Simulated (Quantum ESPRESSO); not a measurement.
# How uniaxial strain moves the moments of PrP

How does uniaxial strain change the magnetic state of PrP?

Main program and level: Quantum ESPRESSO 7.5; PBE with U = 6 eV on Pr f (atomic projectors); plane waves with SSSP 1.3 efficiency PBE potentials, no spin-orbit coupling.

### Step 1. Set-up

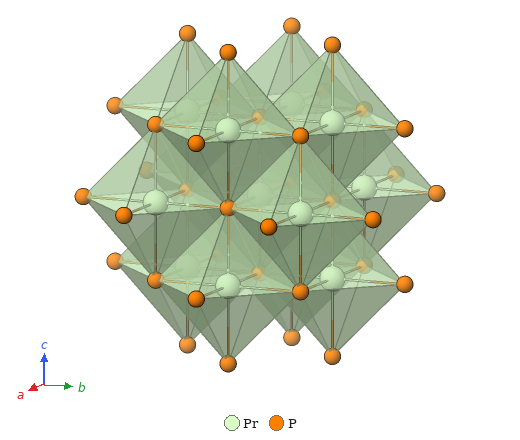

Start, viewed slightly off an axis; praseodymium light green, phosphorus orange. This picture shows the conventional cell, with its axes. Some periodic images of atoms are drawn too.

The cell comes from the Crystallography Open Database.

### Step 2. Factor along z 0.94, ferro +

Lengths along Cartesian z scale by the factor. Atoms keep their fractional places. Seeded atoms are those given a starting moment.

pw.in reads:

```
&CONTROL
  calculation = 'scf'
  prefix = 'pwscf'
  outdir = './tmp'
  pseudo_dir = './pseudo'
  disk_io = 'nowf'
  tprnfor = .true.
  tstress = .true.
/
&SYSTEM
  ibrav = 0
  nat = 2
  ntyp = 2
  ecutwfc = 50
  ecutrho = 400
  nbnd = 16
  occupations = 'smearing'
  smearing = 'fd'
  degauss = 0.00734986
  nspin = 2
  starting_magnetization(1) = 0.1538
  starting_magnetization(2) = 0
/
&ELECTRONS
  conv_thr = 4d-09
  electron_maxstep = 150
  mixing_beta = 0.3
/
ATOMIC_SPECIES
Pr    140.9077 Pr.paw.z_13.atompaw.wentzcovitch.v1.2.upf
P      30.9738 P.pbe-n-rrkjus_psl.1.0.0.UPF
CELL_PARAMETERS bohr
   0.0000000000    5.5557948064    5.2224471180
   5.5557948064    0.0000000000    5.2224471180
   5.5557948064    5.5557948064    0.0000000000
ATOMIC_POSITIONS crystal
Pr      0.5000000000    0.5000000000    0.5000000000
P       0.0000000000    0.0000000000    0.0000000000
K_POINTS automatic
8 8 8 0 0 0
HUBBARD {atomic}
U Pr-4f 6.0000
```

Started as:

```
$ OMP_NUM_THREADS=1 mpirun -n 4 pw.x -nk 4 -in pw.in > pw.out
```

Log:

```text
Program PWSCF v.7.5 starts

     file Pr.paw.z_13.atompaw.wentzcovitch.v1.2.upf: wavefunction(s)  6S 0P 5D 0D 0F renormalized
     Message from routine setup:
     using ibrav=0 with symmetry is DISCOURAGED, use correct ibrav instead

     K-points division:     npool     =       4
     Subspace diagonalization in iterative solution of the eigenvalue problem:

     bravais-lattice index     =            0
     lattice parameter (alat)  =       7.6250  a.u.
     unit-cell volume          =     322.4010 (a.u.)^3
     number of atoms/cell      =            2
     number of atomic types    =            2
     number of electrons       =        18.00
     number of Kohn-Sham states=           16
     kinetic-energy cutoff     =      50.0000  Ry
     charge density cutoff     =     400.0000  Ry
     scf convergence threshold =      4.0E-09
     mixing beta               =       0.3000
     number of iterations used =            8  plain     mixing
     Exchange-correlation= PBE
                           (   1   4   3   4   0   0   0)
     Hubbard projectors: atomic
     Hubbard parameters of DFT+U (Dudarev formulation) in eV:
     U(Pr-4f) =  6.0000

     Internal variables: lda_plus_u =T, lda_plus_u_kind = 0

     Internal variables: orbital_resolved =F, hub_pot_fix =F, apply_U = F

     celldm(1)=   7.625012  celldm(2)=   0.000000  celldm(3)=   0.000000
     celldm(4)=   0.000000  celldm(5)=   0.000000  celldm(6)=   0.000000

     crystal axes: (cart. coord. in units of alat)
               a(1) = (   0.000000   0.728628   0.684910 )
               a(2) = (   0.728628   0.000000   0.684910 )
               a(3) = (   0.728628   0.728628   0.000000 )

     reciprocal axes: (cart. coord. in units 2 pi/alat)
               b(1) = ( -0.686222  0.686222  0.730023 )
               b(2) = (  0.686222 -0.686222  0.730023 )
               b(3) = (  0.686222  0.686222 -0.730023 )

     PseudoPot. # 1 for Pr read from file:
     Pr.paw.z_13.atompaw.wentzcovitch.v1.2.upf
     Pseudo is Projector augmented-wave + core cor, Zval = 13.0

     PseudoPot. # 2 for P  read from file:
     P.pbe-n-rrkjus_psl.1.0.0.UPF
     Pseudo is Ultrasoft + core correction, Zval =  5.0

     atomic species   valence    mass     pseudopotential
     Pr               13.00   140.90770     Pr( 1.00)
     P                 5.00    30.97380     P ( 1.00)

     Starting magnetic structure
     atomic species   magnetization
     Pr              0.154
     P               0.000

     16 Sym. Ops., with inversion, found

   Cartesian axes

     site n.     atom                  positions (alat units)
         1        Pr     tau(   1) = (   0.7286277   0.7286277   0.6849100  )
         2        P      tau(   2) = (   0.0000000   0.0000000   0.0000000  )

     number of k points=    59  Fermi-Dirac smearing, width (Ry)=  0.0073
                       cart. coord. in units 2pi/alat
        k(    1) = (   0.0000000   0.0000000   0.0000000), wk =   0.0019531
        k(    2) = (   0.0857777   0.0857777  -0.0912529), wk =   0.0156250
        k(    3) = (   0.1715554   0.1715554  -0.1825057), wk =   0.0156250
        k(    4) = (   0.2573331   0.2573331  -0.2737586), wk =   0.0156250
        k(    5) = (  -0.3431108  -0.3431108   0.3650115), wk =   0.0078125
        [... 54 further k-points ...]

     Dense  grid:    43533 G-vectors     FFT dimensions: (  50,  50,  50)

     Smooth grid:    15399 G-vectors     FFT dimensions: (  36,  36,  36)

     Generating pointlists ...
     new r_m :   0.2825 (alat units)  2.1543 (a.u.) for type    1
     new r_m :   0.2825 (alat units)  2.1543 (a.u.) for type    2

     Initial potential from superposition of free atoms

     starting charge      17.9924, renormalised to      18.0000

     STARTING HUBBARD OCCUPATIONS:

     =================== HUBBARD OCCUPATIONS ===================
     ------------------------ ATOM    1 ------------------------
     Tr[ns(  1)] (up, down, total) =   2.00000  0.00000  2.00000
     Atomic magnetic moment for atom   1 =   2.00000
     [... lines left out ...]
     Number of occupied Hubbard levels =    2.0000

     Atomic wfc used for Hubbard projectors are NOT orthogonalized

     Starting wfcs are   36 randomized atomic wfcs
     Checking if some PAW data can be deallocated...

     Self-consistent Calculation

     iteration #  1     ecut=    50.00 Ry     beta= 0.30
     Davidson diagonalization with overlap
     ethr =  1.00E-02,  avg # of iterations =  2.0

     =================== HUBBARD OCCUPATIONS ===================
     ------------------------ ATOM    1 ------------------------
     Tr[ns(  1)] (up, down, total) =   1.07002  0.07567  1.14569
     Atomic magnetic moment for atom   1 =   0.99435
     [... lines left out ...]
     Number of occupied Hubbard levels =    1.1457

     total energy              =    -521.99076968 Ry
     estimated scf accuracy    <       0.66049304 Ry

     total magnetization       =     1.18 Bohr mag/cell
     absolute magnetization    =     1.28 Bohr mag/cell

     iteration #  2     ecut=    50.00 Ry     beta= 0.30
     Davidson diagonalization with overlap
     ethr =  3.67E-03,  avg # of iterations =  3.1

     total energy              =    -521.94639742 Ry
     estimated scf accuracy    <       3.29028346 Ry

     total magnetization       =     4.22 Bohr mag/cell
     absolute magnetization    =     4.22 Bohr mag/cell

     [... further iterations left out ...]

     iteration # 52     ecut=    50.00 Ry     beta= 0.30
     Davidson diagonalization with overlap
     ethr =  4.52E-11,  avg # of iterations =  2.7

     total energy              =    -522.40758407 Ry
     estimated scf accuracy    <          8.7E-09 Ry

     total magnetization       =     1.90 Bohr mag/cell
     absolute magnetization    =     2.05 Bohr mag/cell

     iteration # 53     ecut=    50.00 Ry     beta= 0.30
     Davidson diagonalization with overlap
     ethr =  4.52E-11,  avg # of iterations =  2.1

     Magnetic moment per site  (integrated on atomic sphere of radius R)
     atom   1 (R=0.283)  charge=  9.6687  magn=  1.8601
     atom   2 (R=0.283)  charge=  3.9231  magn= -0.0663

     End of self-consistent calculation

     =================== HUBBARD OCCUPATIONS ===================
     ------------------------ ATOM    1 ------------------------
     Tr[ns(  1)] (up, down, total) =   1.99008  0.06233  2.05240
     Atomic magnetic moment for atom   1 =   1.92775
     [... lines left out ...]
     Number of occupied Hubbard levels =    2.0524

     Number of k-points >= 100: set verbosity='high' to print the bands.

     the Fermi energy is    11.2671 ev

!    total energy              =    -522.40758407 Ry
     estimated scf accuracy    <          5.2E-10 Ry
     smearing contrib. (-TS)   =      -0.01139409 Ry
     internal energy E=F+TS    =    -522.39618998 Ry

     The total energy is F=E-TS. E is the sum of the following terms:
     one-electron contribution =      -9.28572666 Ry
     hartree contribution      =      17.30477897 Ry
     xc contribution           =     -16.51559079 Ry
     ewald contribution        =     -94.64279607 Ry
     Hubbard energy            =       0.16205603 Ry
     one-center paw contrib.   =    -419.41891145 Ry

     total magnetization       =     1.90 Bohr mag/cell
     absolute magnetization    =     2.05 Bohr mag/cell

     convergence has been achieved in  53 iterations

     Forces acting on atoms (cartesian axes, Ry/au):

     atom    1 type  1   force =    -0.00000000    0.00000000   -0.00000000
     atom    2 type  2   force =     0.00000000    0.00000000    0.00000000

     Total force =     0.000000     Total SCF correction =     0.000000

     Computing stress (Cartesian axis) and pressure

          total   stress  (Ry/bohr**3)                   (kbar)     P=       57.54
   0.00007173  -0.00000000  -0.00000000           10.55       -0.00       -0.00
  -0.00000000   0.00007173   0.00000000           -0.00       10.55        0.00
  -0.00000000   0.00000000   0.00103006           -0.00        0.00      151.53

=------------------------------------------------------------------------------=
   JOB DONE.
=------------------------------------------------------------------------------=
```

Elapsed: 2.6 min, on 4 MPI ranks of Arm Neoverse V1, shared host; peak memory 0.91 GiB.

Spin moment in the atom's sphere by atom:

| atom | spin moment in the atom's sphere (μB) |
| --- | --- |
| Pr1 | 1.86 |
| P2 | -0.07 |

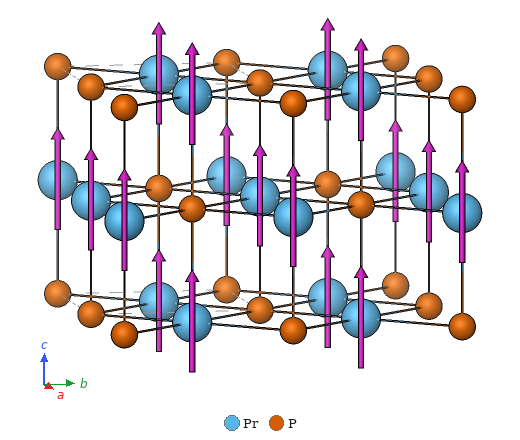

Spin moment in the atom's sphere as arrows, the longest 1.86 μB. Up and down stand for the sign. Arrows give size and sign along the axis of quantisation, drawn up and down the page. 2×2×1 conventional cells are drawn. Some periodic images of atoms are drawn too.

Numbers from this step:

- smearing term TS: 0.1550 eV
- pressure: 5.754 GPa
- magnetization: 1.9 μB
- absolute magnetization: 2.046 μB
- final state: ferromagnetic

### Step 3. Factor along z 0.94, antiferro q=(0,0,1/2) +-

The wavevector q is in fractions of the reciprocal vectors of the crystal's primitive cell, as the cells of these inputs are built from it; moments change sign between cells as cos(2π q·R).

pw.in reads:

```
&CONTROL
  calculation = 'scf'
  prefix = 'pwscf'
  outdir = './tmp'
  pseudo_dir = './pseudo'
  disk_io = 'nowf'
  tprnfor = .true.
  tstress = .true.
/
&SYSTEM
  ibrav = 0
  nat = 4
  ntyp = 3
  ecutwfc = 50
  ecutrho = 400
  nbnd = 26
  occupations = 'smearing'
  smearing = 'fd'
  degauss = 0.00734986
  nspin = 2
  starting_magnetization(1) = 0.1538
  starting_magnetization(2) = -0.1538
  starting_magnetization(3) = 0
/
&ELECTRONS
  conv_thr = 8d-09
  electron_maxstep = 150
  mixing_beta = 0.3
/
ATOMIC_SPECIES
Pr1   140.9077 Pr.paw.z_13.atompaw.wentzcovitch.v1.2.upf
Pr2   140.9077 Pr.paw.z_13.atompaw.wentzcovitch.v1.2.upf
P      30.9738 P.pbe-n-rrkjus_psl.1.0.0.UPF
CELL_PARAMETERS bohr
   0.0000000000    5.5557948064    5.2224471180
   5.5557948064    0.0000000000    5.2224471180
  11.1115896128   11.1115896128    0.0000000000
ATOMIC_POSITIONS crystal
Pr1     0.5000000000    0.5000000000    0.2500000000
Pr2     0.5000000000    0.5000000000    0.7500000000
P       0.0000000000    0.0000000000    0.0000000000
P       0.0000000000    0.0000000000    0.5000000000
K_POINTS automatic
8 8 4 0 0 0
HUBBARD {atomic}
U Pr1-4f 6.0000
U Pr2-4f 6.0000
```

Log:

```text
     [... lines left out ...]
Program PWSCF v.7.5 starts
     [... lines left out ...]
     number of atoms/cell      =            4
     [... lines left out ...]
     number of electrons       =        36.00
     number of Kohn-Sham states=           26
     kinetic-energy cutoff     =      50.0000  Ry
     charge density cutoff     =     400.0000  Ry
     scf convergence threshold =      8.0E-09
     [... lines left out ...]
      4 Sym. Ops., with inversion, found ( 2 have fractional translation)
     [... lines left out ...]
     number of k points=    78  Fermi-Dirac smearing, width (Ry)=  0.0073
     [... lines left out ...]
     iteration # 75     ecut=    50.00 Ry     beta= 0.30
     [... lines left out ...]
[key lines of the parts left out:]
total energy              =   -1045.09342276 Ry
total magnetization       =    -0.02 Bohr mag/cell
```

Elapsed: 16 min, on 4 MPI ranks; peak memory 1.6 GiB.

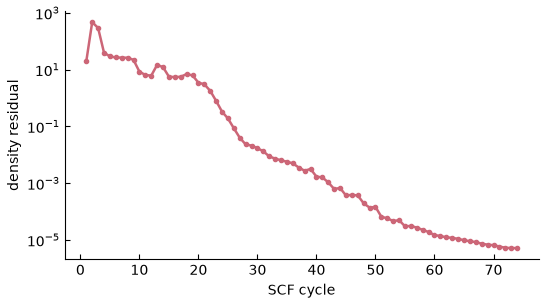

Residual by cycle in this run.

The run was cut off at its time limit.

After 74 cycles the residual stands at 5.2e-6.

### Step 4. Factor along z 0.94, no spin polarisation

pw.in reads:

```
&CONTROL
  calculation = 'scf'
  prefix = 'pwscf'
  outdir = './tmp'
  pseudo_dir = './pseudo'
  disk_io = 'nowf'
  tprnfor = .true.
  tstress = .true.
/
&SYSTEM
  ibrav = 0
  nat = 2
  ntyp = 2
  ecutwfc = 50
  ecutrho = 400
  nbnd = 15
  occupations = 'smearing'
  smearing = 'fd'
  degauss = 0.00734986
/
&ELECTRONS
  conv_thr = 4d-09
  electron_maxstep = 150
  mixing_beta = 0.3
/
ATOMIC_SPECIES
Pr    140.9077 Pr.paw.z_13.atompaw.wentzcovitch.v1.2.upf
P      30.9738 P.pbe-n-rrkjus_psl.1.0.0.UPF
CELL_PARAMETERS bohr
   0.0000000000    5.5557948064    5.2224471180
   5.5557948064    0.0000000000    5.2224471180
   5.5557948064    5.5557948064    0.0000000000
ATOMIC_POSITIONS crystal
Pr      0.5000000000    0.5000000000    0.5000000000
P       0.0000000000    0.0000000000    0.0000000000
K_POINTS automatic
8 8 8 0 0 0
HUBBARD {atomic}
U Pr-4f 6.0000
```

Log:

```text
     [... lines left out ...]
Program PWSCF v.7.5 starts
     [... lines left out ...]
     number of atoms/cell      =            2
     [... lines left out ...]
     number of electrons       =        18.00
     number of Kohn-Sham states=           15
     kinetic-energy cutoff     =      50.0000  Ry
     charge density cutoff     =     400.0000  Ry
     scf convergence threshold =      4.0E-09
     [... lines left out ...]
     16 Sym. Ops., with inversion, found
     [... lines left out ...]
     number of k points=    59  Fermi-Dirac smearing, width (Ry)=  0.0073
     [... lines left out ...]
     iteration # 38     ecut=    50.00 Ry     beta= 0.30
     [... lines left out ...]
     Tr[ns(  1)] =   2.04540
     [... lines left out ...]
     the Fermi energy is    11.3525 ev
!    total energy              =    -522.23308226 Ry
     estimated scf accuracy    <          3.7E-09 Ry
     smearing contrib. (-TS)   =      -0.02249257 Ry
     [... lines left out ...]
     convergence has been achieved in  38 iterations
     [... lines left out ...]
     Total force =     0.000000     Total SCF correction =     0.000000
     [... lines left out ...]
          total   stress  (Ry/bohr**3)                   (kbar)     P=       21.33
     [... lines left out ...]
```

It took 61 s on 4 MPI ranks; peak memory 0.8 GiB.

This step gave:

```
smearing term TS : 0.3060 eV
pressure         : 2.133 GPa
final state      : non-magnetic (no spin polarisation)
```

### Step 5. Factor along z 1.03, no spin polarisation

pw.in, as its differences from that of step 4:

```diff
@@ -29,4 +29,4 @@
 CELL_PARAMETERS bohr
-   0.0000000000    5.5557948064    5.2224471180
-   5.5557948064    0.0000000000    5.2224471180
+   0.0000000000    5.5557948064    5.7224686506
+   5.5557948064    0.0000000000    5.7224686506
    5.5557948064    5.5557948064    0.0000000000
```

Log:

```text
     [... lines left out ...]
Program PWSCF v.7.5 starts
     [... lines left out ...]
     number of atoms/cell      =            2
     [... lines left out ...]
     number of electrons       =        18.00
     number of Kohn-Sham states=           15
     kinetic-energy cutoff     =      50.0000  Ry
     charge density cutoff     =     400.0000  Ry
     scf convergence threshold =      4.0E-09
     [... lines left out ...]
     16 Sym. Ops., with inversion, found
     [... lines left out ...]
     number of k points=    59  Fermi-Dirac smearing, width (Ry)=  0.0073
     [... lines left out ...]
     iteration # 32     ecut=    50.00 Ry     beta= 0.30
     [... lines left out ...]
[key lines of the parts left out:]
total energy              =    -522.23369879 Ry
```

Run time: 54 s. Hardware: 4 MPI ranks; peak memory 0.86 GiB.

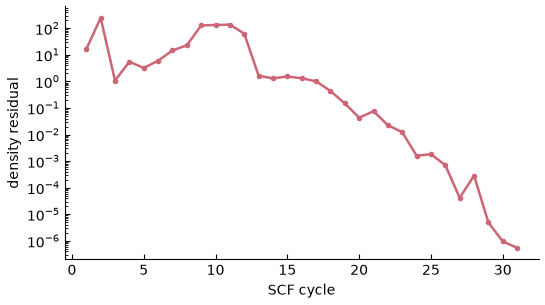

Residual by cycle in this run.

The run was cut off at its time limit.

After 31 cycles the residual stands at 5.4e-7.

### Step 6. All points

The runs not shown differ from these in the moved quantity alone.

States, by row:

| c axis | ferro + | antiferro q=(0,0,1/2) +- | no spin polarisation |
| --- | --- | --- | --- |
| 0.94 | ferromagnetic | - | non-magnetic |
| 0.97 | ferromagnetic | - | non-magnetic |
| 1 | ferromagnetic | - | non-magnetic |
| 1.03 | ferromagnetic | - | - |
| 1.06 | ferromagnetic | - | - |

Largest site moment against c axis:

| c axis (factor) | largest site moment (μB) |
| --- | --- |
| 0.9400 | 1.86 |
| 0.9700 | 2.00 |
| 1.0000 | 1.95 |
| 1.0300 | 1.95 |
| 1.0600 | 1.96 |

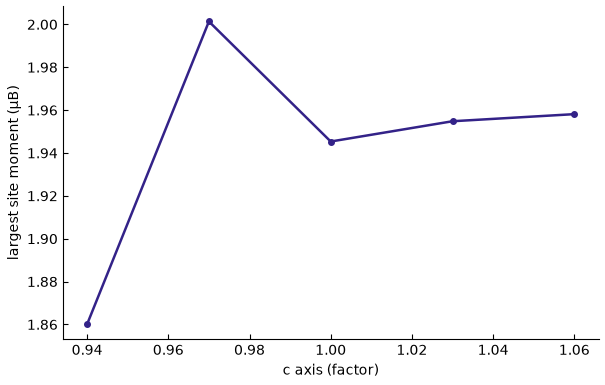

Largest site moment, plotted against c axis.

Energy less that of the parallel start against c axis:

| c axis (factor) | energy less that of the parallel start (meV a seeded atom) |
| --- | --- |
| 0.9400 | 2374 |
| 0.9700 | 1341 |
| 1.0000 | 627 |
| 1.0300 | - |
| 1.0600 | - |

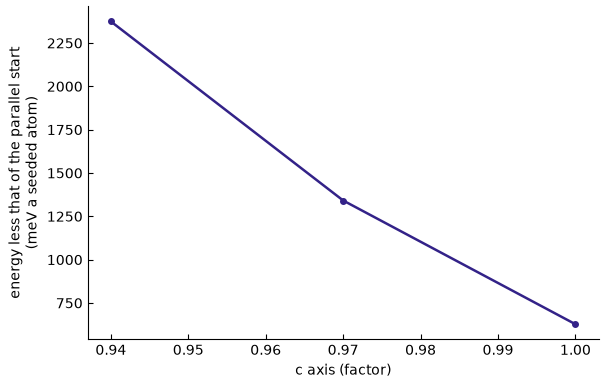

Energy less that of the parallel start, plotted against c axis.

The energy over the lowest by c axis; values in meV an atom:

| c axis (factor) | ferro + | no spin polarisation |
| --- | --- | --- |
| 0.9400 | 109 | 1296 |
| 0.9700 | 595 | 1266 |
| 1.0000 | 954 | 1268 |
| 1.0300 | 0 | - |
| 1.0600 | 29.2 | - |

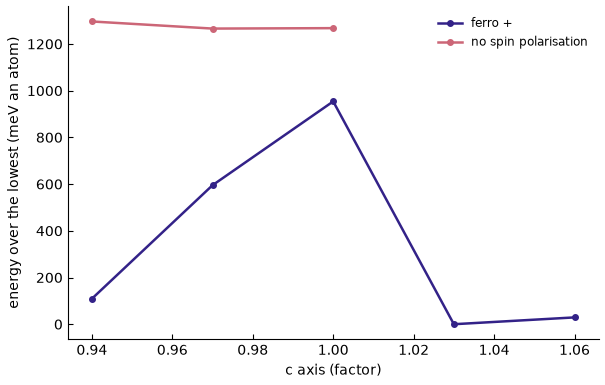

Energy over the lowest, plotted against c axis.

### Step 7. Results

| Quantity | Value |
| --- | --- |
| moment, parallel start | 1.86 to 2.00 μB |
| states met from these starts | ferromagnetic |

In words: The moment of the parallel start goes from 1.86 μB at 0.94 to 1.96 μB at 1.06, by way of 2.00 μB. The net moment of the cell goes from 1.9 to 1.97 μB. The radius of the spheres follows the nearest distance, so part of the change of the site moments is the spheres'. No run of the start antiferro q=(0,0,1/2) +- finished, so no opposed order was had. Dashes mark runs that did not finish or were not started for lack of time. Open 4f shells have many stationary orbital fillings, so the state need not be the lowest, and spin-only moments miss the orbital part. Energies are free energies at an electronic temperature of 1160 K, which lowers moments and differences where the moments are itinerant.

[Logs and program files are shortened in this print: banners, set-up blocks, solver, clock and traceback lines can be left out without a mark of their own.]

[Logs are printed without paths, hosts, clocks, repeated set-up lines and the standing remarks that a program may print on its own settings, such as how far it seeks lower states.]

[Hosts, paths, dates, database ids (printed as entryN), source tags and the programs' standing remarks are cut or masked in the printed files.]

[Where a cell is said to come from a database of computed structures, the database is the Materials Project.]
